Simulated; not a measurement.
# The substitutional impurity Te_O in SiO2 (P4_2/mnm) at charge +1, part 2 of 2

Aim: the structure, spin and electronic states of Te_O in SiO2 (P4_2/mnm) with charge +1. The model is a cell of 96 host atoms with 1 O taken out and 1 Te put in.

Plane-wave PAW DFT, r2SCAN; relaxation and single points of a defect supercell at fixed charge in a uniform background.

So far: The structure; Relaxation, r2SCAN.

## (3) Single point on the relaxed structure

Level of this step: plane-wave PAW DFT, r2SCAN; single point of a charged defect supercell on the structure relaxed with r2SCAN; PAW set soft_1.

The relaxed structure is kept and the sampling changed to a 2×2×2 shifted mesh. This run also reports how far each state near the gap is spread, and the spin density at the nuclei.

The sampling is now a 2×2×2 shifted mesh.

Input file qp1_M1.point/input.yaml:

```yaml
crystal:
  checkpoint: "../qp1_M1.relax.run"
  host: checkpoint
total_charge: 1
basis:
  ecutwfc: 500
  xc_grid: 2
hamiltonian:
  xc: r2scan
  pseudopotentials: { kind: paw, paw: { folder: soft_1 } }
kpoints:
  mp_grid: { grid: [2, 2, 2], shift: [0.5, 0.5, 0.5] }
magnetization:
  spin_polarized: true
  initial_magnetization: 1
  spin_locking: { lock_magnetization: hard }
scf:
  occupations: { method: fermi_dirac, width: 0.01 }
  max_iter: 60
output:
  forces: true
  eigenvalues: true
  charged_corrections:
    epsilon: [3.41, 3.41, 3.58]
    static_epsilon: [11.6, 11.6, 9.01]
    defect_position: [0.528052, 0.721948, 0.375]
  eigenstates: { localisation: true }
  populations: true
  efg: {}
checkpoint:
  read: "../qp1_M1.relax.run"
  write: "../qp1_M1.point.run"
  compress: false
  write_wavefunctions: false
  write_every: 100000
```

Command:

```
> dft run input.yaml --threads 8 --pin off --max-ram 22609MiB --backend cpu --events-out ev --progress --plain --runs-dir out
```

Numbers of over 12 decimals in the logs are rounded to 6 here.

Output:

```text
[...]
crystal.checkpoint: the structure is that of <dir>, a `relax` run, at its step 10: its result, under r2scan at a charge of 1 e; 96 atoms read, 0 with a starting moment; crystal.structure_sha256 for this input is
Te: output.efg is read without spin–orbit coupling, which moves field gradients at and beside such atoms by some per cent and up to a factor of two; PAW files take it under magnetization.noncollinear and magnetization.spin_orbit
[...]
Crystal: 96 atoms, lattice volume = 747.688 Å³
Basis set: ecut = 500 eV, 18959 PW (Γ), exchange–correlation on 150×150×180 points (8 copies of the dense FFT grid, shifted against one another)
Bands: 357, of which v1, the nominal top of the filled ones, is band 261 counted from 1 (260 counted from 0)
Symmetry: 1 space group operations
[...]
k-points: 4 of 8 (time reversal used)
[...]
Stability of the state it starts from, as read at its close in the collinear treatment: not read, because the mixer in use, unlike msr1, does not test its closes by its own steps (another_mixer); its run was given moments
Starting moments: Σ|m| = 1 μB on 96 of 96 sites; this step starts from the density that it was given
[...]
SCF iter   8: F=-63373.542351 eV  HF=-63373.542351 eV  |F-HF|=2.18e-9  |Δ(HF+E_count)|=   3.15e-8  Δρ=9.41e-7 (↑8.40e-7 ↓9.41e-7)  dr2=1.31e-8  dr2_τ=2.25e-10  dr2_m=2.55e-10  M=1.000 μB ∫|m|=1.158 μB  ethr=1.59e-11  ⟨swp⟩=3.5  Hψ=7064  notcnv=0
SCF 1 converged in 8 iterations: F = -63373.542351 eV  dr2 = 1.31e-8
[...]
this state was not tested for a lower state beside it, because the mixer in use, unlike msr1, does not test its closes by its own steps (another_mixer; see scf.mixing.algorithm and scf.lower_state_search)
SCF converged after 8 iterations
Magnetization: 1.0000 μB (261.0000 up, 260.0000 down)
Absolute magnetization: 1.1580 μB (∫|ρ↑−ρ↓|, with the PAW one-centre terms)
[...]
Per-site moments (μB) at R_I (Å): [(-4.677180571916232e-5, 0.700706), (-6.276580863316312e-6, 0.700581), (5.997819407572811e-7, 0.719320), [... 93 left out ...]
Free energy (F): -63373.542351 eV
[...]
Internal energy: -63373.542351 eV  (E = F + TS)
E sigma→0 (E₀):  -63373.542351 eV
Fermi energy:    12.927894 (↑ 14.805707, ↓ 12.490326) eV
[...]
--- Forces (eV/Å), atoms counted from 1 ---
  atom   1  Si    -0.00119927    -0.00425329    -0.01419531
  atom   2  Si    -0.00667529    -0.00171615     0.00413377
  [... 25 atoms left out ...]
  atom  28  Si    -0.00216754    -0.00315255     0.00456052
  [... 1 atom left out ...]
  atom  30  O     -0.02294338    -0.01686505     0.00341427
  [... 22 atoms left out ...]
  atom  53  O     -0.02186157    -0.01432408    -0.01243890
  [... 20 atoms left out ...]
  atom  74  Si    -0.01687419    -0.00742469     0.01126439
  [... 4 atoms left out ...]
  atom  79  O      0.03673127     0.03116742     0.00982781
  atom  80  O      0.02012135     0.03624616     0.01012263
  atom  81  Te     0.05035582    -0.02040717     0.01090043
  [... 1 atom left out ...]
  atom  83  O     -0.00907284     0.01000205     0.00105209
  [... 1 atom left out ...]
  atom  85  Si     0.01213926     0.03064931    -0.01513592
  [... 3 atoms left out ...]
  atom  89  O     -0.03593611    -0.02898137     0.00037299
  [... 7 atoms left out ...]
  max |Σ_I F_I| component: 8.21e-3 eV/Å
--- PAW observables at the nuclei: V_zz in 10²¹ V/m², potentials from the cell's mean, atoms counted from 1 ---
  [... 54 lines on atoms farther from the defect left out ...]
  atom  28  Si V_zz =    -7.501353   η = 0.1709   by run symmetry: allowed
            electrostatic potential = -1361.281933 V   contact ρ = 12846.083646 e/Å³   contact ρ_s (e/Å³): all electrons +0.013836, valence +0.015794
  [... 2 lines on atoms farther from the defect left out ...]
  atom  30  O  V_zz =   -10.569703   η = 0.0428   by run symmetry: allowed
[...]
atom  53  O  V_zz =   -10.552381   η = 0.0424   by run symmetry: allowed
[...]
atom  74  Si V_zz =    -8.292767   η = 0.0815   by run symmetry: allowed
[...]
atom  79  O  V_zz =   -10.849417   η = 0.2164   by run symmetry: allowed
[...]
atom  80  O  V_zz =   -10.887227   η = 0.2182   by run symmetry: allowed
[...]
atom  81  Te V_zz =   +54.027040   η = 0.1400   by run symmetry: allowed
[...]
atom  83  O  V_zz =   -11.049744   η = 0.2826   by run symmetry: allowed
[...]
atom  85  Si V_zz =    -8.282661   η = 0.0721   by run symmetry: allowed
[...]
atom  89  O  V_zz =    -9.982846   η = 0.2547   by run symmetry: allowed
[...]
F Makov-Payne    = n/a  (the rows are of the electrons' constant alone; dft place-levels tells what screens the charge)
[...]
--- Band table (eV; the first three rows and the last of 8) ---
[...]
[... further k-points left out ...]
--- Löwdin populations: 96 sites ---
  site symbol       q [e]    m [muB]
     0     Si      2.3263    -0.0001
     1     Si      2.3181    -0.0000
  [... 25 atoms left out ...]
    27     Si      2.5736    -0.0020
  [... 1 atom left out ...]
    29      O      6.7311     0.0261
  [... 22 atoms left out ...]
    52      O      6.7309     0.0265
  [... 20 atoms left out ...]
    73     Si      2.6089    -0.0079
  [... 4 atoms left out ...]
    78      O      6.7318     0.0154
    79      O      6.7325     0.0161
    80     Te     15.0112     0.7346
  [... 1 atom left out ...]
    82      O      6.7356     0.0025
  [... 1 atom left out ...]
    84     Si      2.6080    -0.0083
  [... 3 atoms left out ...]
    88      O      6.7651     0.0476
  [... 7 atoms left out ...]
  spilling = 0.012006 (of n_electrons = 521.000000)
```

Wall time 3.5 min (8 threads of Arm Neoverse V2, shared host); peak memory 11 GiB.

Reading the cycles: dr2 is the Hartree energy of the density residual (eV), the measure of convergence; HF is the Harris–Foulkes estimate of the energy, which meets the free energy F at convergence.

Under r2SCAN at a 2×2×2 shifted mesh the largest force component on this structure is 0.05 eV/Å.

States next to the filling edge at the first k-point, on the run's own zero (eigenstates.tsv). The participation number counts the atoms that a state is spread over, of 96; bands count from 0.

```csv
spin,band,energy (eV),occupation,participation,largest share on,share
down,254,9.655,1.00,42.2,O22,0.05
down,255,9.712,1.00,42.5,O45,0.05
down,256,9.808,1.00,54.4,O12,0.03
down,257,10.363,1.00,59.4,O95,0.02
down,258,11.203,1.00,10.4,Te81,0.21
down,259,11.409,1.00,8.7,Te81,0.28
down,260,13.633,0.00,3.9,Te81,0.49
down,261,17.379,0.00,63.4,Si28,0.05
down,262,18.056,0.00,20.1,Si28,0.14
down,263,18.100,0.00,12.0,Te81,0.19
down,264,18.359,0.00,53.6,Si74,0.06
up,255,9.697,1.00,42.5,O33,0.05
up,256,9.790,1.00,55.7,O12,0.03
up,257,10.342,1.00,58.6,O95,0.03
up,258,11.055,1.00,10.5,Te81,0.21
up,259,11.255,1.00,8.8,Te81,0.28
up,260,12.284,1.00,4.4,Te81,0.45
up,261,17.325,0.00,48.4,Si28,0.07
up,262,17.927,0.00,24.7,Si28,0.12
up,263,17.990,0.00,11.2,Te81,0.20
up,264,18.327,0.00,51.3,Si74,0.06
up,265,18.713,0.00,62.3,Si39,0.05
```

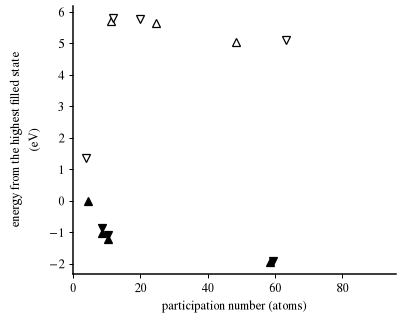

States next to the filling edge at the first k-point: energy against spread. Filled marks are occupied, open marks empty; triangles up and down are the spins.

Under r2SCAN at the first k-point of a 2×2×2 shifted mesh, the highest filled state is spin up, spread over 4 of 96 atoms, and the lowest empty one, 1.35 eV above it, is spin down, spread over 4 of 96 atoms.

Löwdin populations of the atoms near the centre, and their excess over far atoms of the same element, which can also hold differences between inequivalent host sites (the log counts sites from 0):

```csv
atom,distance from the centre (Å),electrons,excess
Te81,0.39,15.011,-
Si74,2.06,2.609,0.278
Si85,2.07,2.608,0.278
Si28,2.26,2.574,0.243
O83,2.43,6.736,0.004
O80,2.59,6.733,0.000
O79,2.60,6.732,0.000
O53,2.65,6.731,-0.001
```

The largest moments in the atoms' spheres: Te81 0.23, O48 0.06, O89 0.05, O78 0.05, O53 0.03, O30 0.02 μB.

Contact couplings A = (2/3) μ0 ge μB gN μN ρs / (2S h), for each element's most abundant magnetic isotope:

```csv
atom,isotope,distance from the centre (Å),contact spin density (e/Å³),A (MHz)
Te81,125Te,0.39,14.5,-3045.8
O89,17O,2.66,0.451,-40.5
O78,17O,2.66,0.420,-37.7
O48,17O,2.98,0.391,-35.1
Si85,29Si,2.07,-0.146,19.3
Si74,29Si,2.06,-0.137,18.1
O80,17O,2.59,0.191,-17.1
O79,17O,2.60,0.181,-16.3
O53,17O,2.65,0.175,-15.7
O30,17O,2.66,0.173,-15.5
```

From the caveats of place-levels on the r2SCAN run of this state at a 2×2×2 shifted mesh, each cut to its opening words:

- charge +1 (1 μB): its alignment with the host at atomic sites is doubtful: the mean over the far sites moves by +0.0696 eV from their farther parts to their nearer, more than [...]
- charge +1 (1 μB): flagged: stability check not made

## (4) What came out

* charge: +1
* total moment: 1.00 μB, locked in the input
* energy gained in the first finished relaxation of this state as set up: 21.74 eV, from the randomly displaced start
* largest displacement from the ideal sites: 0.46 Å
* neighbours of Te81: Si 2.17, Si 2.21, Si 2.21, O 2.49, O 2.49, O 2.49, O 2.50 Å
* correction by place-levels, image charge and alignment (r2SCAN): 0.59 eV
* move of Te81 off its site: 0.39 Å
* highest filled state at the first k-point: spin up, spread over 4 of 96 atoms
* lowest empty state at the first k-point: 1.35 eV above it, spin down, spread over 4 of 96 atoms
* largest contact hyperfine coupling: -3046 MHz (125Te, Te81)

In words: At charge +1 the cell relaxes by 21.74 eV from its start (a figure that depends in part on that start) in its first finished relaxation; after the last one (r2SCAN) atoms stand up to 0.46 Å from the ideal sites; at the first k-point the highest filled state is spread over 4 of 96 atoms and the lowest empty one lies 1.35 eV above it. place-levels (r2SCAN) holds charge +1 at 1 μB, and puts (+1/0) at 2.71 eV above the valence top, with a gap of 6.53 eV. The energy fell by 21.737 eV from the randomly displaced start; against the sites as typed, Si28 ends farthest off, by 0.46 Å, once the mean shift is taken out. Against a neutral run at the same places, place-levels reads the difference in charge as narrow (0.82 Å where it is widest against the cell, wide from 1.37 Å); the carrier so read can be that of either run. What this leaves open: r2SCAN makes the gap too small and tends to spread out bound carriers; spin–orbit coupling, which can matter with heavy atoms, is left out.

[Logs are printed without paths, hosts, clocks, repeated set-up lines and the standing remarks that a program may print on its own settings, such as how far it seeks lower states.]

[Hosts, paths, dates, database ids (printed as entryN), source tags and the programs' standing remarks are cut or masked in the printed files.]

[A defect's name tells the site on which it was built; relaxed atoms can leave that site.]

[For some hosts the program warned that the k-mesh of the response run may be too coarse for force constants and the static dielectric constant; such warnings are not shown here.]
